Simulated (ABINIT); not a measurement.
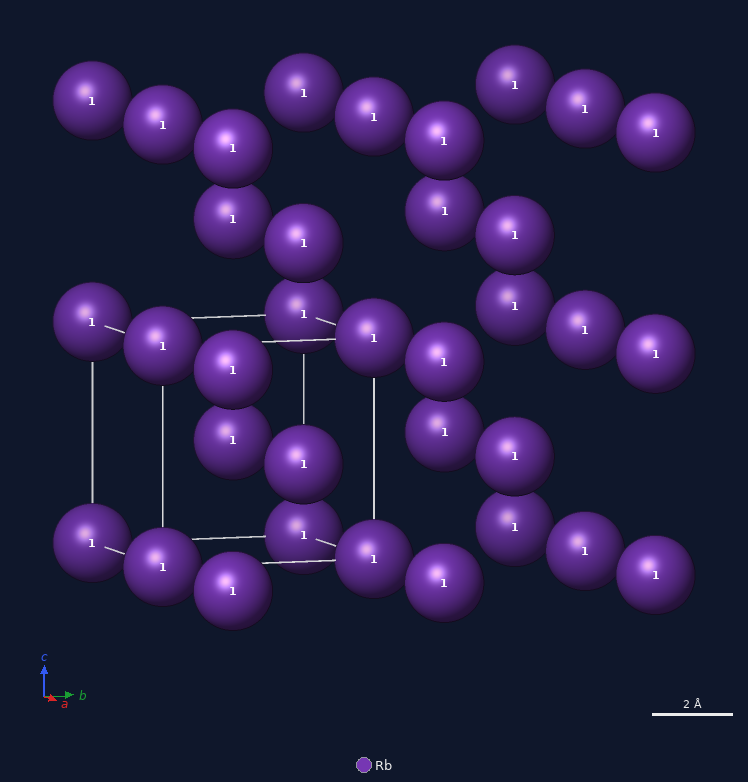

Fig. 1: The structure as given in the input (spheres-only view of the cell 2 times as large as that of the calculation, set on its symmetry axes, repeated 2 × 2 × 2, seen slightly off an axis; atoms are numbered from 1 in the order of the input). An atom can appear more than once, as a periodic image.

## Rb: single-point calculation

The run: single-point calculation of Rb (1 atom in the cell). Method and program: Kohn-Sham DFT of a periodic cell, PBE, PseudoDojo NC SR PBE v0.4.1 standard, no spin polarisation (ABINIT 10.8.3).

The structure derives from an entry of the Crystallography Open Database.

The input
```
# Pseudopotentials
pp_dirpath "./"
pseudos "Rb.upf"

# Structure
acell 3*1.0 Angstrom
rprim
    -2.8025000000     2.8025000000     2.8025000000
     2.8025000000    -2.8025000000     2.8025000000
     2.8025000000     2.8025000000    -2.8025000000
ntypat 1
znucl 37
natom 1
typat 1
xcart
     0.0000000000     0.0000000000     0.0000000000

# Plane-wave basis
ecut 18.0

# k points
kptopt 1
ngkpt 5 5 5
nshiftk 1
shiftk 0.0 0.0 0.0

# Exchange and correlation
ixc 11

# Bands and occupations
nband 9
occopt 3
tsmear 0.00183747

# SCF cycle
nstep 100
tolvrs 1.0e-10

# Output
iomode 3
prtwf 0
prtden 0
prteig 0
prtebands 0
```

Run on 1 thread of Intel Xeon @ 2.50GHz (Skylake/Cascade Lake), 16 GiB of memory available, shared host.

Run as:
```bash
abinit run.abi > log 2>&1
```

The program's output
```
.Version 10.8.3 of ABINIT
 Symmetries : space group Im -3 m (#229); Bravais cI (body-center cubic)
================================================================================
 Values of the parameters that define the memory need of the present run
     intxc =       0    ionmov =       0      iscf =       7    lmnmax =       6
     lnmax =       6     mgfft =      36  mpssoang =       3    mqgrid =    3001
     natom =       1  nloc_mem =       1    nspden =       1   nspinor =       1
    nsppol =       1      nsym =      48    n1xccc =    2501    ntypat =       1
    occopt =       3   xclevel =       2
       mpw =        2173          nfft =       46656          nkpt =          10
================================================================================
================================================================================

--------------------------------------------------------------------------------
------------- Echo of variables that govern the present computation ------------
--------------------------------------------------------------------------------
 -outvars: echo values of preprocessed input variables --------
            acell      1.8897261259E+00  1.8897261259E+00  1.8897261259E+00 Bohr
              amu      8.54678000E+01
             ecut      1.80000000E+01 Hartree
              ixc          11
         kptrlatt        5    0    0      0    5    0      0    0    5
          kptrlen      4.58643370E+01
            natom           1
            nband           9
            ngfft          36      36      36
             nkpt          10
            nstep         100
             nsym          48
           ntypat           1
           occopt           3
           prtden           0
        prtebands           0
           prteig           0
            prtwf           0
            rprim     -2.8025000000E+00  2.8025000000E+00  2.8025000000E+00
                       2.8025000000E+00 -2.8025000000E+00  2.8025000000E+00
                       2.8025000000E+00  2.8025000000E+00 -2.8025000000E+00
          spgroup         229
           tolvrs      1.00000000E-10
           tsmear      1.83747000E-03 Hartree
            typat      1
            znucl       37.00000

================================================================================

 chkinp: Checking input parameters for consistency.

================================================================================
== DATASET  1 ==================================================================

--- !DatasetInfo
iteration_state: {dtset: 1, }
dimensions: {natom: 1, nkpt: 10, mband: 9, nsppol: 1, nspinor: 1, nspden: 1, mpw: 2173, }
cutoff_energies: {ecut:  18.0, pawecutdg:  -1.0, }
electrons: {nelect:   9.00000000E+00, charge:   0.00000000E+00, occopt:   3.00000000E+00, tsmear:   1.83747000E-03, }
meta: {optdriver: 0, ionmov: 0, optcell: 0, iscf: 7, paral_kgb: 0, }
...

 Exchange-correlation functional for the present dataset will be:
  GGA: Perdew-Burke-Ernzerhof functional - ixc=11
  J.P.Perdew, K.Burke, M.Ernzerhof, PRL 77, 3865 (1996)

 Real(R)+Recip(G) space primitive vectors, cartesian coordinates (Bohr,Bohr^-1):
 R(1)= -5.2959575  5.2959575  5.2959575  G(1)=  0.0000000  0.0944116  0.0944116
 R(2)=  5.2959575 -5.2959575  5.2959575  G(2)=  0.0944116  0.0000000  0.0944116
 R(3)=  5.2959575  5.2959575 -5.2959575  G(3)=  0.0944116  0.0944116  0.0000000
 Unit cell volume ucvol=  5.9414638E+02 bohr^3
 Angles (23,13,12)=  1.09471221E+02  1.09471221E+02  1.09471221E+02 degrees

 getcut: wavevector=  0.0000  0.0000  0.0000  ngfft=  36  36  36
         ecut(hartree)=     18.000   => boxcut(ratio)=   2.05493

--- Pseudopotential description ------------------------------------------------
- pspini: atom type   1  psp file is ./Rb.upf
12 -101130 2 -1 2308                          pspcod,pspxc,lmax,lloc,mmax
     nproj     2     2     2

   3.10092379E+02                                ecore*ucvol(ha*bohr**3)
--------------------------------------------------------------------------------

================================================================================

--- !BeginCycle
iteration_state: {dtset: 1, }
solver: {iscf: 7, nstep: 100, nline: 4, wfoptalg: 0, }
tolerances: {tolvrs: 1.00E-10, }
...

     iter   Etot(hartree)      deltaE(h)  residm     vres2
 ETOT  1  -27.071809295660    -2.707E+01 2.422E-02 9.286E-01
 ETOT  2  -27.075251416657    -3.442E-03 7.311E-04 4.019E-02
 ETOT  3  -27.075259370877    -7.954E-06 2.981E-04 2.047E-03
 ETOT  4  -27.075259545735    -1.749E-07 7.803E-05 2.977E-04
 ETOT  5  -27.075259557501    -1.177E-08 1.698E-04 5.034E-05
 ETOT  6  -27.075259560674    -3.173E-09 7.159E-05 1.620E-07
 ETOT  7  -27.075259560690    -1.608E-11 1.468E-04 6.539E-10
 ETOT  8  -27.075259560689     1.201E-12 6.066E-05 8.650E-12

 At SCF step    8       vres2   =  8.65E-12 < tolvrs=  1.00E-10 =>converged.

 Cartesian components of stress tensor (hartree/bohr^3)
  sigma(1 1)=  1.29754241E-05  sigma(3 2)=  0.00000000E+00
  sigma(2 2)=  1.29754241E-05  sigma(3 1)=  0.00000000E+00
  sigma(3 3)=  1.29754241E-05  sigma(2 1)=  0.00000000E+00

--- !ResultsGS
iteration_state: {dtset: 1, }
comment   : Summary of ground state results
lattice_vectors:
- [ -5.2959575,   5.2959575,   5.2959575, ]
- [  5.2959575,  -5.2959575,   5.2959575, ]
- [  5.2959575,   5.2959575,  -5.2959575, ]
lattice_lengths: [   9.17287,    9.17287,    9.17287, ]
lattice_angles: [109.471, 109.471, 109.471, ] # degrees, (23, 13, 12)
lattice_volume:   5.9414638E+02
convergence: {deltae:  1.201E-12, res2:  8.650E-12, residm:  6.066E-05, diffor: null, }
etotal    :  -2.70752596E+01
entropy   :   0.00000000E+00
fermie    :   2.16071344E-02
cartesian_stress_tensor: # hartree/bohr^3
- [  1.29754241E-05,   0.00000000E+00,   0.00000000E+00, ]
- [  0.00000000E+00,   1.29754241E-05,   0.00000000E+00, ]
- [  0.00000000E+00,   0.00000000E+00,   1.29754241E-05, ]
pressure_GPa:  -3.8175E-01
xred      :
- [  0.0000E+00,   0.0000E+00,   0.0000E+00, Rb]
cartesian_forces: # hartree/bohr
- [ -0.00000000E+00,  -0.00000000E+00,  -0.00000000E+00, ]
force_length_stats: {min:   0.00000000E+00, max:   0.00000000E+00, mean:   0.00000000E+00, }
...

 Integrated electronic density in atomic spheres:
 ------------------------------------------------
 Atom  Sphere_radius  Integrated_density
    1        2.00000          6.05296044
================================================================================

 ----iterations are completed or convergence reached----

 Mean square residual over all n,k,spin=   67.643E-08; max=  60.663E-06
 reduced coordinates (array xred) for    1 atoms
       0.000000000000      0.000000000000      0.000000000000
 rms dE/dt=  0.0000E+00; max dE/dt=  0.0000E+00; dE/dt below (all hartree)
    1       0.000000000000      0.000000000000      0.000000000000

 cartesian coordinates (angstrom) at end:
    1      0.00000000000000     0.00000000000000     0.00000000000000

 cartesian forces (hartree/bohr) at end:
    1     -0.00000000000000    -0.00000000000000    -0.00000000000000
 frms,max,avg= 0.0000000E+00 0.0000000E+00   0.000E+00  0.000E+00  0.000E+00 h/b

 cartesian forces (eV/Angstrom) at end:
    1     -0.00000000000000    -0.00000000000000    -0.00000000000000
 frms,max,avg= 0.0000000E+00 0.0000000E+00   0.000E+00  0.000E+00  0.000E+00 e/A
 length scales=  1.889726125908  1.889726125908  1.889726125908 bohr
              =  1.000000000000  1.000000000000  1.000000000000 angstroms
 Fermi (or HOMO) energy (hartree) =   0.02161   Average Vxc (hartree)=  -0.20667
 Eigenvalues (hartree) for nkpt=  10  k points:
 kpt#   1, nband=  9, wtk=  0.00800, kpt=  0.0000  0.0000  0.0000 (reduced coord)
  -1.04199   -0.45524   -0.45524   -0.45524   -0.05413    0.15625    0.15625    0.15625
   0.19133
      occupation numbers for kpt#   1
   2.00000    2.00000    2.00000    2.00000    2.00000    0.00000    0.00000    0.00000
   0.00000
 prteigrs : prtvol=0 or 1, do not print more k-points.

--- !EnergyTerms
iteration_state     : {dtset: 1, }
comment             : Components of total free energy in Hartree
kinetic             :  7.20481476507154E+00
hartree             :  7.01013390816129E+00
xc                  : -7.01550878054589E+00
Ewald energy        : -1.39152320991686E+01
psp_core            :  5.21912424704320E-01
local_psp           : -1.97824297933662E+01
non_local_psp       : -1.09850866204492E+00
internal            : -2.70748182371885E+01
'-kT*entropy'       : -4.41323500359377E-04
total_energy        : -2.70752595606888E+01
total_energy_eV     : -7.36755345616094E+02
band_energy         : -4.83231057623566E+00
...

 Cartesian components of stress tensor (hartree/bohr^3)
  sigma(1 1)=  1.29754241E-05  sigma(3 2)=  0.00000000E+00
  sigma(2 2)=  1.29754241E-05  sigma(3 1)=  0.00000000E+00
  sigma(3 3)=  1.29754241E-05  sigma(2 1)=  0.00000000E+00

-Cartesian components of stress tensor (GPa)         [Pressure= -3.8175E-01 GPa]
- sigma(1 1)=  3.81750155E-01  sigma(3 2)=  0.00000000E+00
- sigma(2 2)=  3.81750155E-01  sigma(3 1)=  0.00000000E+00
- sigma(3 3)=  3.81750155E-01  sigma(2 1)=  0.00000000E+00

== END DATASET(S) ==============================================================
================================================================================

 -outvars: echo values of variables after computation  --------
            acell      1.8897261259E+00  1.8897261259E+00  1.8897261259E+00 Bohr
           etotal     -2.7075259561E+01
            fcart     -0.0000000000E+00 -0.0000000000E+00 -0.0000000000E+00
            rprim     -2.8025000000E+00  2.8025000000E+00  2.8025000000E+00
                       2.8025000000E+00 -2.8025000000E+00  2.8025000000E+00
                       2.8025000000E+00  2.8025000000E+00 -2.8025000000E+00
           strten      1.2975424052E-05  1.2975424052E-05  1.2975424052E-05
                       0.0000000000E+00  0.0000000000E+00  0.0000000000E+00
 Calculation completed.
```

Key numbers

| quantity | value |
| --- | --- |
| outcome | converged |
| space group (tolerance 0.01 Å) | Im-3m (229) |
| electrons treated | 9 |
| free energy | −736.7553 eV |
| Fermi energy | 0.588 eV |
| gap on the k-point mesh | none (metallic) |
| pressure | −0.38 GPa |
| largest force (length of the vector) | under 0.001 eV/Å |
| wall time | 6.6 s |
| peak memory | 0.07 GiB |

Remarks

Points of doubt noted for this run: cutoff too low for stress.
